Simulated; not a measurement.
LiTi$_{2}$O$_{4}$: single-point calculation

System: LiTi$_{2}$O$_{4}$ (7 atoms in the cell).
Method: DFT PBEsol+U, scalar-relativistic, plane waves, PAW, Ueff = 4 eV on Ti d, no spin polarisation.

The structure derives from a Materials Project entry. Figures and captions count atoms from 1; the log counts them from 0 in places.

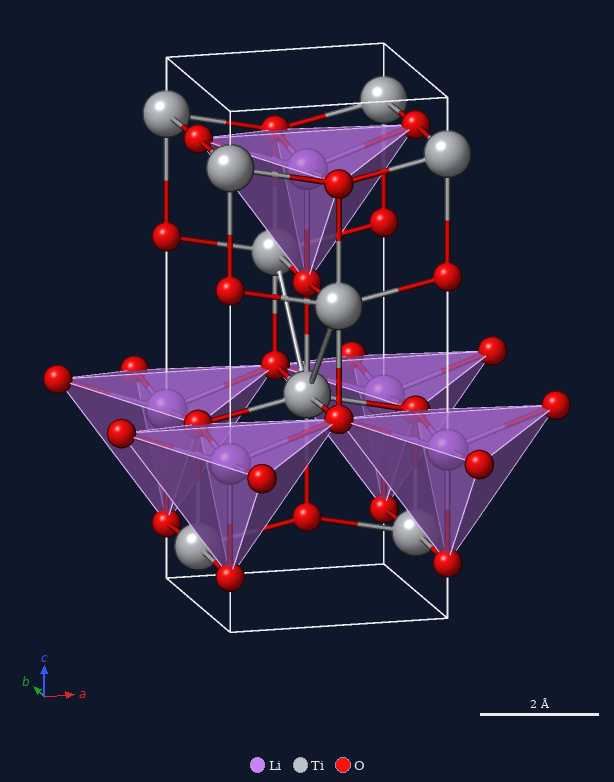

*The structure as given in the input (polyhedral view of the cell 2 times as large as that of the calculation, set on its symmetry axes, seen slightly off an axis; polyhedra are completed across the faces of the cell).*

### Input
```yaml
crystal:
  lattice:
    - [3.838326, 0.0, 0.0]
    - [0.0, 4.065072, 0.0]
    - [-1.919163, -2.032536, 4.560686]
  atoms:
    - { symbol: Li, position: [0.323739, 0.323739, 0.647478] }
    - { symbol: Ti, position: [0.112828, 0.612828, 0.225656] }
    - { symbol: Ti, position: [0.891331, 0.891331, 0.782662] }
    - { symbol: O, position: [0.655657, 0.655657, 0.311314] }
    - { symbol: O, position: [0.106172, 0.106172, 0.212344] }
    - { symbol: O, position: [0.895386, 0.395386, 0.790772] }
    - { symbol: O, position: [0.347237, 0.847237, 0.694474] }
basis:
  ecutwfc: 420
  fft_grid_basis: typed
kpoints:
  mp_grid: { grid: [8, 8, 8] }
hamiltonian:
  xc: pbesol
  hubbard: { sites: [{ species: Ti, l: d, u_eff: 4.0 }] }
  pseudopotentials: { kind: paw }
scf:
  occupations: { method: gaussian, width: 0.05 }
output:
  forces: true
  stress: true
  eigenvalues: true
  bader: true
  write_density: true
  volumetric_format: npy
```

Hardware: 2 threads of Intel Xeon @ 2.70GHz, 189 GiB of memory available, shared host.

Launch command:
```bash
dft run input.yaml --threads 2 --pin off --max-ram 4096MiB --backend cpu --events-out ev --progress --plain --runs-dir out
```

### What the program printed
```
Li: projections on atomic orbitals take those of the free atom 1s2 2s1, of charge +0.00 (hamiltonian.pseudopotentials.projection_atoms); the dataset's partial waves leave at most 8.9e-11 of an orbital's norm unspanned inside its sphere
Ti: projections on atomic orbitals take those of the free atom [Ne] 3s2 3p6 3d2 4s2, of charge +0.00 (hamiltonian.pseudopotentials.projection_atoms); the dataset's partial waves leave at most 4.1e-7 of an orbital's norm unspanned inside its sphere
O: projections on atomic orbitals take those of the free atom [He] 2s2 2p4, of charge +0.00 (hamiltonian.pseudopotentials.projection_atoms); the dataset's partial waves leave at most 1.9e-8 of an orbital's norm unspanned inside its sphere
Engine: dft, x86_64-unknown-linux-gnu
Pseudopotentials: kind: paw
Pseudopotential: Li, paw, valence charge 3, recommended cutoff 420 eV (normal), Li.paw
Pseudopotential: Ti, paw, valence charge 12, recommended cutoff 420 eV (normal), Ti.paw
Pseudopotential: O, paw, valence charge 6, recommended cutoff 420 eV (normal), O.paw
Functional definition: PBEsol
  exchange = pbesol_x
  correlation = pbesol_c
Crystal: 7 atoms, lattice volume = 71.161 Å³
Basis set: ecut = 420 eV, 1379 PW (Γ), exchange–correlation on 54×60×72 points (8 copies of the dense FFT grid, shifted against one another)
Bands: 33, of which v1, the nominal top of the filled ones, is band 26 counted from 1 (25 counted from 0)
Symmetry: 4 space group operations
Space group: Imm2 (ITA 44), of the structure as read, at distance tolerance 4.1e-5 Å
k-points: 95 of 512 (time reversal used)
Non-local potential: Li, projectors of the file, l = 0: 3, l = 1: 2, l = 2: 1
Non-local potential: Ti, projectors of the file, l = 0: 3, l = 1: 2, l = 2: 3, l = 3: 1
Non-local potential: O, projectors of the file, l = 0: 2, l = 1: 2, l = 2: 1
PAW form: soft (Blöchl's): semilocal exchange-correlation on the pseudo side does not see the compensation charge
PAW frozen core: Ti, regenerated for the run's functional, and the local potential with it (the file was generated under x = pbe(κ = 0.804, μ = 0.2195149727645171), c = pbe(β = 0.06672455060314922))
PAW frozen core: O, regenerated for the run's functional, and the local potential with it (the file was generated under x = pbe(κ = 0.804, μ = 0.2195149727645171), c = pbe(β = 0.06672455060314922))
PAW one-centre angular grid: Li, 110 points (default); XC on 64 Gauss nodes
PAW one-centre angular grid: Ti, 590 points (default); XC on 64 Gauss nodes
PAW one-centre angular grid: O, 110 points (default); XC on 64 Gauss nodes
Initial density: superposition of atomic densities (chi_scale 0.1, normalization cell, long waves of neutral atoms under a Hubbard term (reshape's long-wave potential 0.01 eV rms, cloud 2.26 Å wide))
Initial wavefunctions: pseudopotential atomic-orbital guess
Functional: x = pbesol(κ = 0.804, μ = 0.12345679012345678), c = pbesol(β = 0.046)
SCF iter   1: F=—  HF=-7397.092990 eV  |F-HF|=—  |Δ(HF+E_count)|=         —  Δρ=4.85e-2  dr2=1.67e0  ethr=3.10e-3  ⟨swp⟩=6.2  Hψ=13091  notcnv=0
preconditioner: auto → Kerker (q_TF=auto, 2.581 Å⁻¹)  [metal: Δε(μ)=0.012 eV  Ē_g=10.383 eV  σ=0.050 eV  W_gap=0.13  n_scr=18 (ndim 8)  ℏωp=25.3 eV  f_vac=0.000  D(μ)=2.48/eV (n_scr^D=14)]
SCF iter   2: F=—  HF=-7397.098046 eV  |F-HF|=—  |Δ(HF+E_count)|=   5.06e-3  Δρ=3.11e-2  dr2=6.29e-1  ethr=3.10e-3  ⟨swp⟩=2.0  Hψ=4405  notcnv=0  defer=175
SCF iter   3: F=—  HF=-7397.125791 eV  |F-HF|=—  |Δ(HF+E_count)|=   2.77e-2  Δρ=1.64e-2  dr2=2.50e-1  ethr=1.23e-3  ⟨swp⟩=2.2  Hψ=4557  notcnv=0  defer=175
SCF iter   4: F=—  HF=-7397.093943 eV  |F-HF|=—  |Δ(HF+E_count)|=   3.18e-2  Δρ=5.79e-3  dr2=3.98e-2  ethr=4.90e-4  ⟨swp⟩=2.3  Hψ=5098  notcnv=0  defer=176
SCF iter   5: F=—  HF=-7397.098631 eV  |F-HF|=—  |Δ(HF+E_count)|=   4.69e-3  Δρ=5.37e-3  dr2=2.21e-2  ethr=7.81e-5  ⟨swp⟩=2.2  Hψ=5072  notcnv=0  defer=168
SCF iter   6: F=—  HF=-7397.097450 eV  |F-HF|=—  |Δ(HF+E_count)|=   1.18e-3  Δρ=2.01e-3  dr2=3.46e-3  ethr=4.33e-5  ⟨swp⟩=2.2  Hψ=4816  notcnv=0  defer=168
SCF iter   7: F=—  HF=-7397.097726 eV  |F-HF|=—  |Δ(HF+E_count)|=   2.76e-4  Δρ=8.38e-4  dr2=9.34e-4  ethr=6.78e-6  ⟨swp⟩=2.0  Hψ=4555  notcnv=0  defer=168
SCF iter   8: F=—  HF=-7397.098025 eV  |F-HF|=—  |Δ(HF+E_count)|=   2.98e-4  Δρ=4.60e-4  dr2=1.95e-4  ethr=1.83e-6  ⟨swp⟩=2.0  Hψ=4044  notcnv=0  defer=168
SCF iter   9: F=—  HF=-7397.098041 eV  |F-HF|=—  |Δ(HF+E_count)|=   1.62e-5  Δρ=1.52e-4  dr2=2.57e-5  ethr=3.82e-7  ⟨swp⟩=2.0  Hψ=4160  notcnv=0  defer=168
SCF iter  10: F=—  HF=-7397.098034 eV  |F-HF|=—  |Δ(HF+E_count)|=   7.02e-6  Δρ=5.82e-5  dr2=3.39e-6  ethr=5.05e-8  ⟨swp⟩=2.1  Hψ=4441  notcnv=0  defer=168
SCF iter  11: F=—  HF=-7397.098034 eV  |F-HF|=—  |Δ(HF+E_count)|=   1.32e-7  Δρ=4.47e-5  dr2=1.39e-6  ethr=6.65e-9  ⟨swp⟩=2.0  Hψ=4499  notcnv=0  defer=168
SCF iter  12: F=—  HF=-7397.098034 eV  |F-HF|=—  |Δ(HF+E_count)|=   2.07e-7  Δρ=1.59e-5  dr2=2.05e-7  ethr=2.72e-9  ⟨swp⟩=2.0  Hψ=4463  notcnv=0  defer=168
SCF iter  13: F=-7397.098034 eV  HF=-7397.098034 eV  |F-HF|=4.18e-8  |Δ(HF+E_count)|=   5.89e-9  Δρ=9.40e-6  dr2=6.49e-8  ethr=1.96e-10  ⟨swp⟩=9.7  Hψ=11924  notcnv=0
SCF 1 converged in 13 iterations: F = -7397.098034 eV  dr2 = 6.49e-8
  greatest PAW one-centre occupation: 1.000 electrons in one spin orbital (limit 2), on the Li atom at site 0 (counted from 0), in its partial waves of l = 0
```

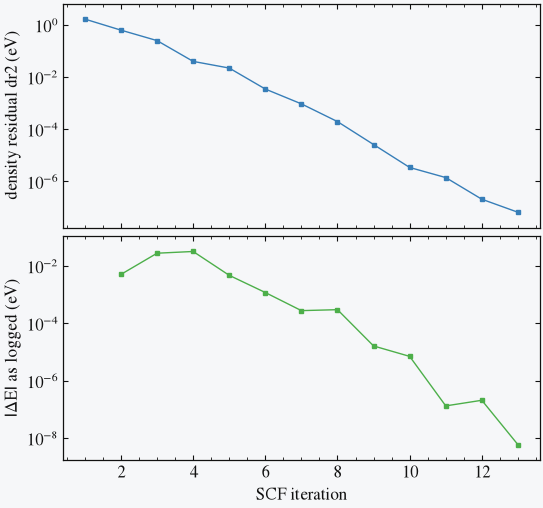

*Convergence of the self-consistent field: density residual dr2 and size of the energy change against the SCF iteration.*

The residual falls at every step.

```
SCF converged after 13 iterations
Free energy (F): -7397.098034 eV
Harris-Foulkes:  -7397.098034 eV  (|F-HF|=4.18e-8)
Internal energy: -7397.093597 eV  (E = F + TS)
E sigma→0 (E₀):  -7397.095815 eV
Entropy (-TS):   -0.004437 eV (-0.634 meV/atom)
Fermi energy:    10.893948 eV
--- Per-component energies (eV) ---
  E_band       = -480.333809
  E_kinetic    = 1266.776258
  E_local      = -3369.384411  (includes V_loc(G=0)·N_el)
  E_nonlocal   = 168.919690
  E_hartree    = 1285.534444
  E_xc         = -498.642210
  E_vxc        = -635.075881  (∫ρ·V_xc dr)
  E_hubbard    = 6.828131  (on-site DFT+U / exact-exchange correction)
  E_vhub       = 4.520657  (the Hubbard potential's part of the band-sum identity)
  E_paw        = -2668.924839  (= ΣΔE_a)
  E_vpaw       = -487.170187  (= ΣTr[D̂ρ^β])
  E_aug_tail   = 0.010245  (compensation charges beyond the density's cutoff)
  E_ewald      = -3588.630824
  E_core_change = 0.419920  (= ΣΔE_core)
  E_smearing   = -0.004437  (= −TS)
  E_closure    = 0.000000  (closes the sum)
  Σ components = -7397.098034   (vs F -7397.098034, Δ=0.00e0)
--- Forces (eV/Å), atoms counted from 1 ---
  atom   1  Li     0.00000000     0.00000000    -0.07529643
  atom   2  Ti     0.00000000     0.00000000     0.05322879
  atom   3  Ti     0.00000000     0.00000000    -0.07862128
  atom   4  O      0.00000000     0.00000000     0.08893957
  atom   5  O      0.00000000     0.00000000     0.18279876
  atom   6  O      0.00000000     0.00000000    -0.10411548
  atom   7  O      0.00000000     0.00000000    -0.06685935
  max |Σ_I F_I| component: 7.46e-5 eV/Å
--- Stress (GPa, compression-positive) ---
       -3.066155       0.000000       0.000000
        0.000000      -3.827507       0.000000
        0.000000       0.000000      -2.786877
  P = ⅓ Tr σ = -3.2268 GPa (-32.268 kbar)
--- Band table (eV; the first three rows and the last of 95) ---
  k-point 0: bands = ["-48.4187", "-48.2508", "-34.3377", "-24.9805", "-24.7796", "-24.7218", "-24.7114", "-24.4578", "-24.4450", "-9.5205", "-8.4554", "-8.3217", "-7.5967", "4.3297", "4.4033", "4.4597", "5.0117", "5.2442", "5.7832", "5.8534", "6.8726", "6.9274", "7.4606", "7.5385", "8.0080", "10.4564", "10.7941", "11.8965", "12.2097", "12.4436", "12.5666", "12.8166", "13.1700"]
  k-point 1: bands = ["-48.4178", "-48.2516", "-34.3376", "-24.9819", "-24.7686", "-24.7206", "-24.7131", "-24.4699", "-24.4434", "-9.4785", "-8.4767", "-8.3312", "-7.6163", "4.2676", "4.4128", "4.4278", "5.0684", "5.3303", "5.7865", "5.9920", "6.8217", "6.8910", "7.3017", "7.5713", "7.9472", "10.4841", "10.8231", "11.8617", "12.2142", "12.4211", "12.5808", "12.8305", "13.1494"]
  k-point 2: bands = ["-48.4157", "-48.2535", "-34.3374", "-24.9851", "-24.7376", "-24.7178", "-24.7172", "-24.5035", "-24.4395", "-9.3630", "-8.5458", "-8.3491", "-7.6656", "4.1984", "4.3668", "4.4358", "5.1797", "5.5447", "5.7969", "6.2373", "6.7136", "6.7698", "6.9831", "7.6343", "7.8234", "10.5256", "10.9023", "11.7685", "12.2389", "12.3667", "12.6148", "12.8654", "13.1148"]
  k-point 94: bands = ["-48.4070", "-48.2559", "-34.3315", "-25.0637", "-24.8228", "-24.8221", "-24.7068", "-24.4855", "-24.4012", "-8.5526", "-8.3023", "-7.9330", "-7.3392", "3.3488", "3.6912", "3.7225", "4.1572", "4.2507", "4.7399", "5.0560", "5.1442", "6.4059", "6.6000", "7.3155", "8.4340", "11.9163", "11.9757", "12.4152", "12.5780", "13.0383", "13.2814", "14.4235", "14.4532"]
Occupation matrices written to [file]
--- Bader charges: 7 sites ---
  site symbol  charge [e]  shift [e]
     0     Li      0.8820     0.0010
     1     Ti      2.1818     0.0027
     2     Ti      2.1740     0.0027
     3      O     -1.2442     0.0014
     4      O     -1.2893     0.0017
     5      O     -1.3565     0.0017
     6      O     -1.3478     0.0017
  estimated error of the sums over rays = 4.9e-4 e
```

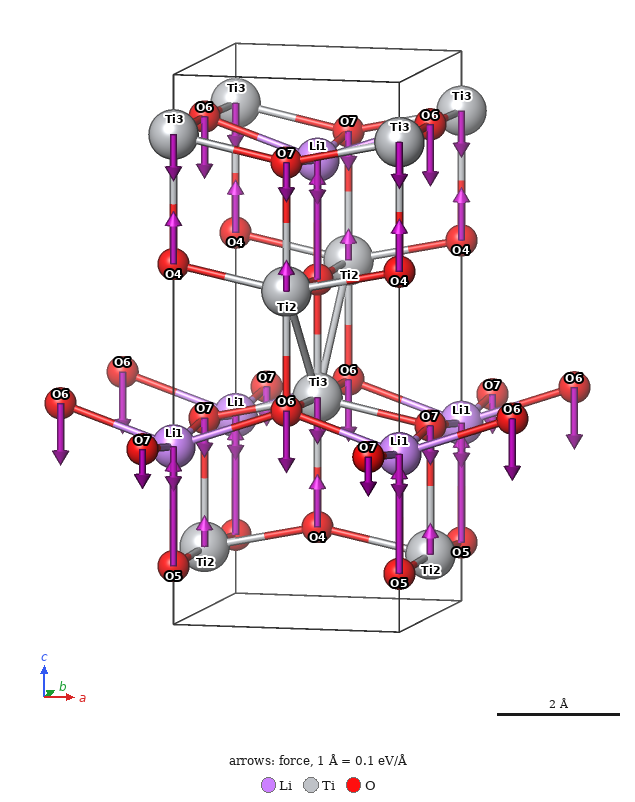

*Forces on the atoms as pink arrows (ball-and-stick view of the cell 2 times as large as that of the calculation, set on its symmetry axes, seen slightly off an axis; bonded neighbours outside the cell are drawn too; atoms are numbered from 1 in the order of the input).*

The largest act on O5 (0.18 eV/Å); O6 (0.10 eV/Å); O4 (0.09 eV/Å); Ti3 (0.08 eV/Å), among others. The geometry is not a stationary point of this energy.

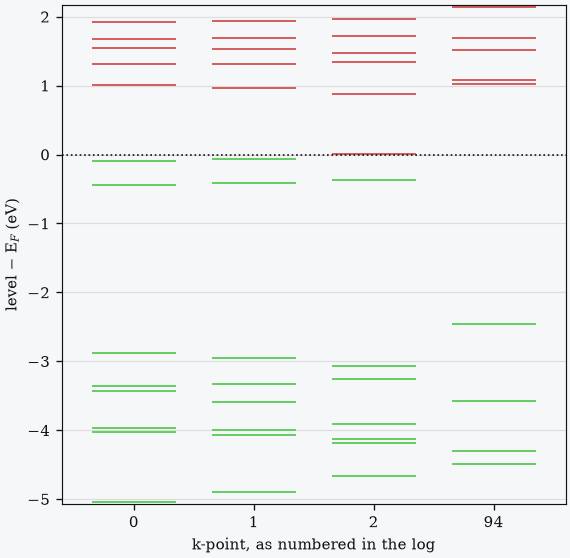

*Kohn–Sham levels near the Fermi level (dotted) at the few k-points that the log prints; levels within 0.02 eV of each other stand side by side.*

The system is metallic on the full mesh.

### Results in brief

```csv
quantity,value
outcome,converged
space group (tolerance 0.01 Å),Imm2 (44)
electrons treated,51
free energy,−7397.0980 eV
Fermi energy,10.894 eV
gap on the k-point mesh,none (metallic)
pressure,−3.23 GPa
largest force (length of the vector),0.183 eV/Å
wall time,53 s (CPU time 1.7 min)
peak memory,0.59 GiB
```

### Remarks

The cell holds an odd number of electrons but the run has no spin polarisation, so it comes out as a metal.
